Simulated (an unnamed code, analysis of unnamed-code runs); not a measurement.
## Charge state +1 of V_F-V_F (F2 centre) in LiF (Fm-3m)

Aim: the structure, spin and electronic states of V_F-V_F (F2 centre) in LiF (Fm-3m) with charge +1. The model is a cell of 64 host atoms with 2 F taken out.

Method: plane-wave PAW DFT, r2SCAN; relaxation and single points of a defect supercell at fixed charge in a uniform background, in the unnamed code.

## 1. The structure

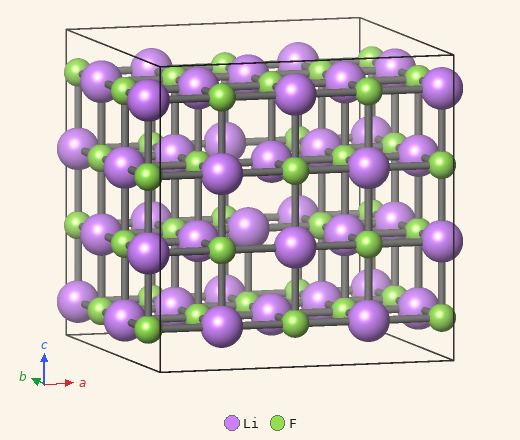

The cell as given, slightly off an axis (lithium purple, fluorine green). Some periodic images of atoms are drawn too.

The cell holds 62 atoms: 32 Li and 30 F. Cell: a = 7.979 Å, b = 7.979 Å, c = 7.979 Å, α = 90.0°, β = 90.0°, γ = 90.0°. It derives from LiF (space group Fm-3m). Nearest the centre at fractional (0.250, 0.375, 0.375): Li11 at 1.41 Å, Li18 at 1.41 Å, Li32 at 2.44 Å, Li2 at 2.44 Å, F20 at 2.44 Å, Li24 at 2.44 Å, F13 at 2.44 Å, F44 at 2.44 Å. The cell carries charge +1.

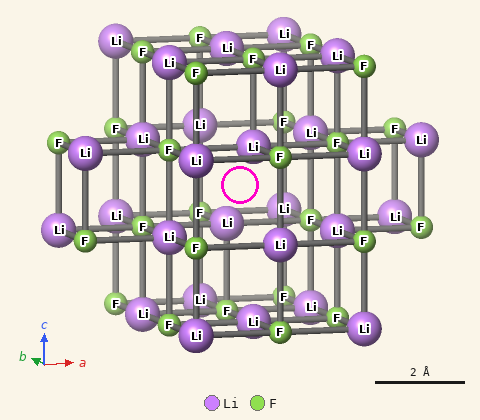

The atoms within 5 Å of the centre. A ring marks the centre wherever it is empty.

Structure file:

```xyz
62
Lattice="7.9793 0.0000 0.0000 0.0000 7.9793 0.0000 0.0000 0.0000 7.9793" Properties=species:S:1:pos:R:3 pbc="T T T"
Li    0.0000    0.0000    0.0000
Li    0.0000    1.9948    1.9948
Li    1.9948    0.0000    1.9948
Li    1.9948    1.9948    0.0000
F     0.0000    0.0000    1.9948
F     0.0000    1.9948    0.0000
F     1.9948    0.0000    0.0000
Li    0.0000    0.0000    3.9896
Li    0.0000    1.9948    5.9845
Li    1.9948    0.0000    5.9845
Li    1.9948    1.9948    3.9896
F     0.0000    0.0000    5.9845
F     0.0000    1.9948    3.9896
F     1.9948    0.0000    3.9896
F     1.9948    1.9948    5.9845
Li    0.0000    3.9896    0.0000
Li    0.0000    5.9845    1.9948
Li    1.9948    3.9896    1.9948
Li    1.9948    5.9845    0.0000
F     0.0000    3.9896    1.9948
F     0.0000    5.9845    0.0000
F     1.9948    3.9896    0.0000
F     1.9948    5.9845    1.9948
Li    0.0000    3.9896    3.9896
Li    0.0000    5.9845    5.9845
Li    1.9948    3.9896    5.9845
Li    1.9948    5.9845    3.9896
F     0.0000    3.9896    5.9845
F     0.0000    5.9845    3.9896
F     1.9948    5.9845    5.9845
Li    3.9896    0.0000    0.0000
Li    3.9896    1.9948    1.9948
Li    5.9845    0.0000    1.9948
Li    5.9845    1.9948    0.0000
F     3.9896    0.0000    1.9948
F     3.9896    1.9948    0.0000
F     5.9845    0.0000    0.0000
F     5.9845    1.9948    1.9948
Li    3.9896    0.0000    3.9896
Li    3.9896    1.9948    5.9845
Li    5.9845    0.0000    5.9845
Li    5.9845    1.9948    3.9896
F     3.9896    0.0000    5.9845
F     3.9896    1.9948    3.9896
F     5.9845    0.0000    3.9896
F     5.9845    1.9948    5.9845
Li    3.9896    3.9896    0.0000
Li    3.9896    5.9845    1.9948
Li    5.9845    3.9896    1.9948
Li    5.9845    5.9845    0.0000
F     3.9896    3.9896    1.9948
F     3.9896    5.9845    0.0000
F     5.9845    3.9896    0.0000
F     5.9845    5.9845    1.9948
Li    3.9896    3.9896    3.9896
Li    3.9896    5.9845    5.9845
Li    5.9845    3.9896    5.9845
Li    5.9845    5.9845    3.9896
F     3.9896    3.9896    5.9845
F     3.9896    5.9845    3.9896
F     5.9845    3.9896    3.9896
F     5.9845    5.9845    5.9845
```

The host's dielectric constants go in as inputs: 2.09 for the electrons alone, 9.00 with the ions, computed on the host (DFPT, PBEsol, on the r2SCAN cell), and a cell off the functional's own equilibrium shifts the ionic part.

The cell's shortest repeat is 8.0 Å.

Spin is on, and the cell's moment is fixed at 1 μB.

## 2. Geometry, r2SCAN

Each atom starts 0.05 Å or so off its site in a random direction: a symmetric start keeps its symmetry, and would miss off-centre moves and Jahn–Teller distortions. Forces are taken at the zone centre alone. The cell holds 1 electron fewer than the neutral one, with a uniform background that keeps it neutral on the whole. The electron count is odd, so at least one spin is unpaired; this run locks the moment at 1 μB.

Input file qp1_M1.relax_smeared/input.yaml:

```yaml
crystal:
  lattice:
    - [3.98963446, 0.0, 0.0]
    - [0.0, 3.98963446, 0.0]
    - [0.0, 0.0, 3.98963446]
  atoms:
    - { symbol: Li, position: [0.0, 0.0, 0.0] }
    - { symbol: Li, position: [0.0, 0.5, 0.5] }
    - { symbol: Li, position: [0.5, 0.0, 0.5] }
    - { symbol: Li, position: [0.5, 0.5, 0.0] }
    - { symbol: F, position: [0.0, 0.0, 0.5] }
    - { symbol: F, position: [0.0, 0.5, 0.0] }
    - { symbol: F, position: [0.5, 0.0, 0.0] }
    - { symbol: F, position: [0.5, 0.5, 0.5] }
  supercell: [2, 2, 2]
  defects: [{ vacancy: 30 }, { vacancy: 7 }]
total_charge: 1
basis:
  ecutwfc: 500
  xc_grid: 2
hamiltonian:
  xc: r2scan
kpoints:
  mp_grid: { grid: [1, 1, 1] }
magnetization:
  spin_polarized: true
  initial_magnetization: 1
  spin_locking: { lock_magnetization: hard }
scf:
  occupations: { method: fermi_dirac, width: 0.01 }
  max_iter: 100
output:
  forces: true
  charged_corrections:
    epsilon: 2.09
    static_epsilon: 9.0
    defect_position: [0.25, 0.375, 0.375]
relax:
  f_tol: 0.01
  max_steps: 80
  random_displacement: { amplitude: 0.05, seed: 4208 }
checkpoint:
  write: "../qp1_M1.relax_smeared.run"
  compress: false
  write_wavefunctions: true
  write_every: 100000
```

Command:

```bash
$ dft run input.yaml --threads 4 --pin off --max-ram 14131MiB --backend cpu --events-out ev --progress --plain --runs-dir out
```

Numbers of over 12 decimals in the logs are rounded to 6 here.

The log of the run:

```text
[... repeated set-up lines and file paths are left out, and long positions are rounded to six places ...]
Warning: This run holds its total moment fixed (magnetization.spin_locking.lock_magnetization: hard) and mixes its density by anderson or broyden (scf.mixing.algorithm, typed or taken by auto). [...]
Engine: dft, aarch64-unknown-linux-gnu
Pseudopotentials: kind: paw
Pseudopotential: Li, paw, valence charge 3, recommended cutoff 500 eV (meta_gga), Li.paw
Pseudopotential: F, paw, valence charge 7, recommended cutoff 500 eV (meta_gga), F.paw
Functional definition: r2SCAN
  parameter k0 = 0.174
  parameter k1 = 0.065
  parameter a1 = 4.9479
  exchange = r2scan_x(k0 = k0, k1 = k1, a1 = a1)
  correlation = r2scan_c
Crystal: 62 atoms, lattice volume = 508.030 Å³
Basis set: ecut = 500 eV, 12965 PW (Γ), exchange–correlation on 120×120×120 points (8 copies of the dense FFT grid, shifted against one another)
Bands: 215, of which v1, the nominal top of the filled ones, is band 153 counted from 1 (152 counted from 0)
Symmetry: 1 space group operations
k-points: 1
Non-local potential: Li, projectors of the file, l = 0: 3, l = 1: 2, l = 2: 1
Non-local potential: F, projectors of the file, l = 0: 2, l = 1: 2, l = 2: 1
PAW form: soft (Blöchl's): semilocal exchange-correlation on the pseudo side does not see the compensation charge
PAW frozen core: F, regenerated for the run's functional (the file was generated under x = pbe(κ = 0.804, μ = 0.219515), c = pbe(β = 0.066725))
PAW one-centre angular grid: Li, 302 points (default); XC on 327 of its mesh's 2665 points in the sphere
PAW one-centre angular grid: F, 302 points (default); XC on 160 Gauss nodes
Initial density: superposition of atomic densities (chi_scale 0.1, normalization cell, long waves kept (reshape's long-wave potential 0.59 eV rms))
Starting moments: Σ|m| = 1 μB on 62 of 62 sites
Initial wavefunctions: pseudopotential atomic-orbital guess
Functional: x = r2scan, c = r2scan; τ floored in thin density (d = 2e-4 eV/Å³)
SCF iter   1: F=—  HF=-30955.094046 eV  |F-HF|=—  |Δ(HF+E_count)|=         —  Δρ=3.19e-2 (↑2.86e-2 ↓3.19e-2)  dr2=9.52e0  dr2_τ=2.02e-1  dr2_m=7.59e-2  M=1.000 μB ∫|m|=1.028 μB  β_m=1.20  ethr=3.10e-3  ⟨swp⟩=5.0  Hψ=1566  notcnv=0  defer=74
preconditioner: auto → Resta (q_TF=auto, 2.506 Å⁻¹)  ε∞=2.9  [insulator: Δε(μ)=1.369 eV  Ē_g=16.066 eV  σ=0.010 eV  W_gap=1.00  n_scr=146 (ndim 8)  ℏωp=22.2 eV  f_vac=0.000  D(μ)=0.00/eV (n_scr^D=0)  ε∞_Penn≈2.9]
spin=Collinear: Resta preconditioning applied to the charge; magnetization (m = ρ↑ − ρ↓) channel mixes plain (no charge-response kernel on spin).
SCF iter   2: F=—  HF=-30961.575531 eV  |F-HF|=—  |Δ(HF+E_count)|=    6.48e0  Δρ=2.23e-2 (↑2.23e-2 ↓2.16e-2)  dr2=5.36e0  dr2_τ=2.24e-1  dr2_m=1.83e-3  M=1.000 μB ∫|m|=1.046 μB  β_m=1.20  ethr=3.10e-3  ⟨swp⟩=2.5  Hψ=516  notcnv=0  defer=112  κ⁻¹=1.0e0(r=1)
SCF iter   3: F=—  HF=-30963.868344 eV  |F-HF|=—  |Δ(HF+E_count)|=    2.29e0  Δρ=8.52e-3 (↑7.10e-3 ↓8.52e-3)  dr2=8.52e-1  dr2_τ=1.85e-2  dr2_m=7.35e-3  M=1.000 μB ∫|m|=1.023 μB  β_m=1.20  ethr=1.76e-3  ⟨swp⟩=3.0  Hψ=536  notcnv=0  defer=112  κ⁻¹=1.8e-1(r=2)
SCF iter   4: F=—  HF=-30964.069037 eV  |F-HF|=—  |Δ(HF+E_count)|=   2.01e-1  Δρ=2.23e-3 (↑2.02e-3 ↓2.23e-3)  dr2=4.89e-2  dr2_τ=1.41e-3  dr2_m=9.14e-4  M=1.000 μB ∫|m|=1.026 μB  β_m=1.20  ethr=2.79e-4  ⟨swp⟩=2.5  Hψ=642  notcnv=0  defer=112  κ⁻¹=1.8e-2(r=3)
SCF iter   5: F=—  HF=-30964.111964 eV  |F-HF|=—  |Δ(HF+E_count)|=   4.29e-2  Δρ=1.48e-3 (↑1.48e-3 ↓1.39e-3)  dr2=1.53e-2  dr2_τ=3.46e-4  dr2_m=1.79e-4  M=1.000 μB ∫|m|=1.022 μB  β_m=1.20  ethr=1.60e-5  ⟨swp⟩=3.5  Hψ=741  notcnv=0  defer=112  κ⁻¹=2.8e-3(r=4)
SCF iter   6: F=—  HF=-30964.128402 eV  |F-HF|=—  |Δ(HF+E_count)|=   1.64e-2  Δρ=7.37e-4 (↑7.10e-4 ↓7.37e-4)  dr2=3.79e-3  dr2_τ=9.61e-5  dr2_m=3.88e-5  M=1.000 μB ∫|m|=1.023 μB  β_m=1.20  ethr=5.01e-6  ⟨swp⟩=2.5  Hψ=727  notcnv=0  defer=112  κ⁻¹=5.4e-4(r=5)
SCF iter   7: F=—  HF=-30964.133378 eV  |F-HF|=—  |Δ(HF+E_count)|=   4.98e-3  Δρ=1.69e-4 (↑1.69e-4 ↓1.57e-4)  dr2=3.10e-4  dr2_τ=9.68e-6  dr2_m=8.48e-6  M=1.000 μB ∫|m|=1.023 μB  β_m=1.20  ethr=1.24e-6  ⟨swp⟩=2.5  Hψ=641  notcnv=0  defer=112  κ⁻¹=1.4e-4(r=6)
SCF iter   8: F=—  HF=-30964.133485 eV  |F-HF|=—  |Δ(HF+E_count)|=   1.08e-4  Δρ=9.62e-5 (↑9.62e-5 ↓7.98e-5)  dr2=2.66e-4  dr2_τ=2.75e-6  dr2_m=1.74e-6  M=1.000 μB ∫|m|=1.023 μB  β_m=1.20  ethr=1.02e-7  ⟨swp⟩=2.0  Hψ=630  notcnv=0  defer=112  κ⁻¹=1.7e-5(r=7)
SCF iter   9: F=—  HF=-30964.133491 eV  |F-HF|=—  |Δ(HF+E_count)|=   5.23e-6  Δρ=8.43e-5 (↑8.43e-5 ↓7.32e-5)  dr2=2.28e-4  dr2_τ=2.19e-6  dr2_m=5.97e-7  M=1.000 μB ∫|m|=1.023 μB  β_m=1.20  ethr=8.72e-8  ⟨swp⟩=2.0  Hψ=321  notcnv=0  defer=112  κ⁻¹=5.6e-7(r=8)
SCF iter  10: F=—  HF=-30964.133471 eV  |F-HF|=—  |Δ(HF+E_count)|=   1.96e-5  Δρ=7.82e-5 (↑7.82e-5 ↓1.73e-5)  dr2=1.71e-4  dr2_τ=1.48e-7  dr2_m=6.47e-6  M=1.000 μB ∫|m|=1.023 μB  β_m=1.20  ethr=7.46e-8  ⟨swp⟩=2.5  Hψ=640  notcnv=0  defer=112  κ⁻¹=1.5e-7(r=8)
SCF iter  11: F=—  HF=-30964.133452 eV  |F-HF|=—  |Δ(HF+E_count)|=   1.93e-5  Δρ=4.89e-5 (↑4.89e-5 ↓1.62e-5)  dr2=7.37e-5  dr2_τ=9.07e-8  dr2_m=1.94e-6  M=1.000 μB ∫|m|=1.023 μB  β_m=1.20  ethr=5.62e-8  ⟨swp⟩=2.0  Hψ=321  notcnv=0  defer=112  κ⁻¹=6.5e-7(r=8)
SCF iter  12: F=—  HF=-30964.133438 eV  |F-HF|=—  |Δ(HF+E_count)|=   1.38e-5  Δρ=2.08e-5 (↑2.08e-5 ↓1.47e-5)  dr2=9.67e-6  dr2_τ=6.33e-8  dr2_m=2.04e-7  M=1.000 μB ∫|m|=1.023 μB  β_m=1.20  ethr=2.41e-8  ⟨swp⟩=2.0  Hψ=400  notcnv=0  defer=112  κ⁻¹=2.0e-5(r=8)
SCF iter  13: F=—  HF=-30964.133438 eV  |F-HF|=—  |Δ(HF+E_count)|=   4.31e-7  Δρ=6.65e-6 (↑6.65e-6 ↓5.25e-6)  dr2=5.49e-7  dr2_τ=9.66e-9  dr2_m=9.51e-9  M=1.000 μB ∫|m|=1.023 μB  β_m=1.20  ethr=8.20e-10  ⟨swp⟩=1.5  Hψ=1064  notcnv=0  κ⁻¹=1.5e-5(r=8)
SCF iter  14: F=-30964.133438 eV  HF=-30964.133438 eV  |F-HF|=1.28e-7  |Δ(HF+E_count)|=   1.77e-7  Δρ=3.67e-6 (↑2.98e-6 ↓3.67e-6)  dr2=1.44e-7  dr2_τ=4.92e-9  dr2_m=2.64e-9  M=1.000 μB ∫|m|=1.023 μB  ethr=1.80e-10  ⟨swp⟩=2.5  Hψ=744  notcnv=0
SCF 1 converged in 14 iterations: F = -30964.133438 eV  dr2 = 1.44e-7
  greatest PAW one-centre occupation: 0.999 electrons in one spin orbital (limit 2), on the Li atom at site 32 (counted from 0), in its partial waves of l = 0
relax step   1: F+E_penalty+E_count = -30964.13343759 eV  Δ(F+E_penalty+E_count) = +0.000e0 eV  max|allowed force component| = 9.446e-1 eV/Å  Δτ_max = 0.0000 Å  (14 SCF iters, dr2 threshold 2.50e-6 eV, accepted)
[... the SCF cycles and remarks between the steps are left out from here to the last step ...]
[...]
SCF iter   6: F=—  HF=-30965.243398 eV  |F-HF|=—  |Δ(HF+E_count)|=   1.52e-4  Δρ=3.23e-5 (↑3.23e-5 ↓3.20e-5)  dr2=1.82e-5  dr2_τ=2.80e-7  dr2_m=9.73e-8  M=1.000 μB ∫|m|=1.019 μB  β_m=1.20  ethr=2.54e-8  ⟨swp⟩=2.0  Hψ=505  notcnv=0  defer=116  κ⁻¹=2.1e-5(r=5)
SCF iter   7: F=—  HF=-30965.243395 eV  |F-HF|=—  |Δ(HF+E_count)|=   3.38e-6  Δρ=1.58e-5 (↑1.50e-5 ↓1.58e-5)  dr2=4.45e-6  dr2_τ=1.06e-7  dr2_m=7.54e-8  M=1.000 μB ∫|m|=1.019 μB  β_m=1.20  ethr=5.98e-9  ⟨swp⟩=2.0  Hψ=444  notcnv=0  defer=116  κ⁻¹=1.4e-5(r=6)
SCF iter   8: F=—  HF=-30965.243394 eV  |F-HF|=—  |Δ(HF+E_count)|=   1.25e-6  Δρ=1.03e-5 (↑1.03e-5 ↓8.35e-6)  dr2=1.82e-6  dr2_τ=3.46e-8  dr2_m=4.39e-8  M=1.000 μB ∫|m|=1.019 μB  β_m=1.20  ethr=1.46e-9  ⟨swp⟩=2.0  Hψ=513  notcnv=0  defer=116  κ⁻¹=3.4e-6(r=7)
SCF iter   9: F=—  HF=-30965.243394 eV  |F-HF|=—  |Δ(HF+E_count)|=   4.65e-8  Δρ=8.98e-6 (↑8.98e-6 ↓7.77e-6)  dr2=1.42e-6  dr2_τ=3.21e-8  dr2_m=1.40e-8  M=1.000 μB ∫|m|=1.019 μB  β_m=1.20  ethr=5.97e-10  ⟨swp⟩=2.0  Hψ=325  notcnv=0  defer=116  κ⁻¹=8.1e-8(r=8)
SCF iter  10: F=—  HF=-30965.243394 eV  |F-HF|=—  |Δ(HF+E_count)|=   2.14e-8  Δρ=4.76e-6 (↑4.76e-6 ↓3.76e-6)  dr2=4.03e-7  dr2_τ=7.88e-9  dr2_m=1.07e-8  M=1.000 μB ∫|m|=1.019 μB  β_m=1.20  ethr=4.66e-10  ⟨swp⟩=2.0  Hψ=596  notcnv=0  defer=116  κ⁻¹=2.1e-6(r=8)
SCF iter  11: F=—  HF=-30965.243394 eV  |F-HF|=—  |Δ(HF+E_count)|=   8.02e-8  Δρ=3.14e-6 (↑3.14e-6 ↓1.30e-6)  dr2=3.08e-7  dr2_τ=5.26e-10  dr2_m=7.68e-9  M=1.000 μB ∫|m|=1.019 μB  β_m=1.20  ethr=1.32e-10  ⟨swp⟩=2.5  Hψ=463  notcnv=0  defer=116  κ⁻¹=3.0e-6(r=8)
SCF iter  12: F=-30965.243394 eV  HF=-30965.243394 eV  |F-HF|=1.27e-9  |Δ(HF+E_count)|=   6.65e-8  Δρ=7.88e-7 (↑7.88e-7 ↓6.57e-7)  dr2=1.11e-8  dr2_τ=1.94e-10  dr2_m=2.36e-10  M=1.000 μB ∫|m|=1.019 μB  ethr=3.28e-11  ⟨swp⟩=2.0  Hψ=976  notcnv=0
SCF 5 converged in 12 iterations: F = -30965.243394 eV  dr2 = 1.11e-8
relax step   5: F+E_penalty+E_count = -30965.24339365 eV  Δ(F+E_penalty+E_count) = -9.528e-3 eV  max|allowed force component| = 7.555e-3 eV/Å  Δτ_max = 0.0171 Å  (12 SCF iters, accepted)
NSCF: frozen V_eff on 1 k-points
the band table was solved once a step of the walk had ended and its energy, with any forces and stress, was formed, with the checks that follow a solve (1934 applications of the Hamiltonian). They found nothing against the state; [...]
iter 1 solved again at ethr=3.65e-12 eV; its pass at ethr=3.10e-3 eV (dr2=1.11e-8 eV) is discarded
SCF iter   1: F=—  HF=-30965.243394 eV  |F-HF|=—  |Δ(HF+E_count)|=         —  Δρ=7.88e-7 (↑7.88e-7 ↓6.57e-7)  dr2=1.11e-8  dr2_τ=1.94e-10  dr2_m=2.36e-10  M=1.000 μB ∫|m|=1.019 μB  β_m=1.20  ethr=3.65e-12  ⟨swp⟩=2.5  Hψ=1506  notcnv=0
SCF iter   2: F=-30965.243394 eV  HF=-30965.243394 eV  |F-HF|=9.60e-9  |Δ(HF+E_count)|=   5.99e-9  Δρ=5.96e-7 (↑5.96e-7 ↓5.27e-7)  dr2=1.27e-8  dr2_τ=1.03e-10  dr2_m=1.99e-11  M=1.000 μB ∫|m|=1.019 μB  ethr=3.64e-12  ⟨swp⟩=2.5  Hψ=744  notcnv=0
SCF 6 converged in 2 iterations: F = -30965.243394 eV  dr2 = 1.27e-8
NSCF: frozen V_eff on 1 k-points
the band table was solved once a step of the walk had ended and its energy, with any forces and stress, was formed, with the checks that follow a solve (1494 applications of the Hamiltonian). They found nothing against the state; [...]
SCF converged after 2 iterations
Stability not checked: this state was not tested for a lower state beside it, because the mixer in use, unlike msr1, does not test its closes by its own steps (another_mixer; see scf.mixing.algorithm and scf.lower_state_search)
Magnetization: 1.0000 μB (153.0000 up, 152.0000 down)
Absolute magnetization: 1.0198 μB (∫|ρ↑−ρ↓|, with the PAW one-centre terms)
Spin contamination: 0.0008 ħ² per cell (⟨S²⟩ above its minimum at these occupations)
Per-site moments (μB) at R_I (Å): [(6.700163284045428e-5, 0.819611), (0.004812, 0.775989), (0.0027278, 0.775068), [... 59 left out ...]
Free energy (F): -30965.243394 eV
Harris-Foulkes:  -30965.243394 eV  (|F-HF|=9.60e-9)
Internal energy: -30965.243394 eV  (E = F + TS)
E sigma→0 (E₀):  -30965.243394 eV
Fermi energy:    6.986363 (↑ 7.069861, ↓ 4.026526) eV
--- Per-component energies (eV) ---
  E_band       = -4030.048793
  E_kinetic    = 7013.776086
  E_local      = -20548.607740  (includes V_loc(G=0)·N_el)
  E_nonlocal   = 1122.850342
  E_hartree    = 7355.674596
  E_xc         = -2748.641833
  E_vxc        = -4020.594762  (∫ρ·V_xc dr)
  E_paw        = -6795.749263  (= ΣΔE_a)
  E_vpaw       = -2600.463019  (= ΣTr[D̂ρ^β])
  E_aug_tail   = 0.032292  (compensation charges beyond the density's cutoff)
  E_vtau       = 291.608961  (kinetic-family band-sum trace: ∫τ·v_τ [+ j·A + Jᵃ·Aᵃ] dr)
  E_ewald      = -16363.636127
  E_core_change = -0.941746  (= ΣΔE_core)
  E_smearing   = -0.000000  (= −TS)
  E_closure    = 0.000000  (closes the sum)
  E_deformation_potential = 15.658335  (in the stress; not in F)
  Σ components = -30965.243394   (vs F -30965.243394, Δ=0.00e0)
--- Forces (eV/Å), atoms counted from 1 ---
  atom   1  Li    -0.00098566     0.00023963     0.00039162
  atom   2  Li     0.00281968     0.00247878     0.00348344
  [... 8 atoms left out ...]
  atom  11  Li     0.00200226     0.00750506    -0.00658363
  [... 1 atom left out ...]
  atom  13  F      0.00292728    -0.00159888     0.00119231
  [... 4 atoms left out ...]
  atom  18  Li    -0.00028328    -0.00646139     0.00504313
  [... 1 atom left out ...]
  atom  20  F      0.00338030     0.00345000    -0.00077859
  [... 3 atoms left out ...]
  atom  24  Li     0.00516048    -0.00328603    -0.00261521
  [... 7 atoms left out ...]
  atom  32  Li    -0.00362843     0.00171430     0.00173492
  [... 11 atoms left out ...]
  atom  44  F     -0.00462776    -0.00043487     0.00087213
  [... 6 atoms left out ...]
  atom  51  F     -0.00284786    -0.00106970    -0.00139035
  [... 3 atoms left out ...]
  atom  55  Li    -0.00415647    -0.00284700    -0.00243521
  [... 7 atoms left out ...]
  max |Σ_I F_I| component: 6.36e-3 eV/Å
--- Charged-cell corrections in eV (Makov–Payne, q = +1.000 e, ε = 9.000) ---
  F (periodic)     = -30965.243394  (uncorrected; the corrections below are reported, never added to it)
  E_corr1          = +0.284460  (monopole, q²α_M/2εL)
  F Makov-Payne    = -30964.958934  (F + E_corr1; no measured alignment; for a localised charge, not one spread in a band: unchecked)
  no potential alignment in this run, which stands beside a crystal: run the host's input off dft write-host-input, and read the two finished runs by dft place-levels (neither reads a slab, a wire or a sheet, whose cell leaves a vacuum)
--- Band table (eV) ---
  k-point 0 ↑: bands = ["-41.6167", "-41.6086", "-41.5956", "-41.5906", [... 207 left out ...] "19.0618", "19.2965", "19.4376", "19.4532"]
  k-point 0 ↓: bands = ["-41.6092", "-41.6011", "-41.5879", "-41.5831", [... 207 left out ...] "19.0603", "19.2832", "19.4328", "19.4563"]
--- Relaxed structure (5 steps of the walk, 4 accepted, 0 SCFs on fresh bases) ---
  F+E_penalty+E_count = -30965.24339365 eV   max|allowed force component| = 7.555e-3 eV/Å
  atoms:
    - { symbol: Li, position: [-0.001818, 0.000266, 0.000265] }
    - { symbol: Li, position: [-0.015099, 0.252150, 0.252139] }
    [... 8 atoms left out ...]
    - { symbol: Li, position: [0.249055, 0.234235, 0.515100] }
    [... 1 atom left out ...]
    - { symbol: F, position: [-0.001759, 0.248726, 0.500607] }
    [... 4 atoms left out ...]
    - { symbol: Li, position: [0.249192, 0.515075, 0.234319] }
    [... 1 atom left out ...]
    - { symbol: F, position: [-0.001785, 0.500527, 0.248722] }
    [... 3 atoms left out ...]
    - { symbol: Li, position: [-0.015132, 0.497187, 0.497145] }
    [... 7 atoms left out ...]
    - { symbol: Li, position: [0.513431, 0.252223, 0.252228] }
    [... 11 atoms left out ...]
    - { symbol: F, position: [0.500192, 0.248721, 0.500598] }
    [... 6 atoms left out ...]
    - { symbol: F, position: [0.500135, 0.500651, 0.248737] }
    [... 3 atoms left out ...]
    - { symbol: Li, position: [0.513461, 0.497159, 0.497147] }
    [... 7 atoms left out ...]
```

It took 1.7 min on 4 threads of Arm Neoverse V1, shared host; peak memory 1.2 GiB.

[end of part 1 of 2]

[Logs are printed without paths, hosts, clocks, repeated set-up lines and the standing remarks that a program may print on its own settings, such as how far it seeks lower states.]

[Hosts, paths, dates, database ids (printed as entryN), source tags and the programs' standing remarks are cut or masked in the printed files.]

[A defect's name tells the site on which it was built; relaxed atoms can leave that site.]

[For some hosts the program warned that the k-mesh of the response run may be too coarse for force constants and the static dielectric constant; such warnings are not shown here.]
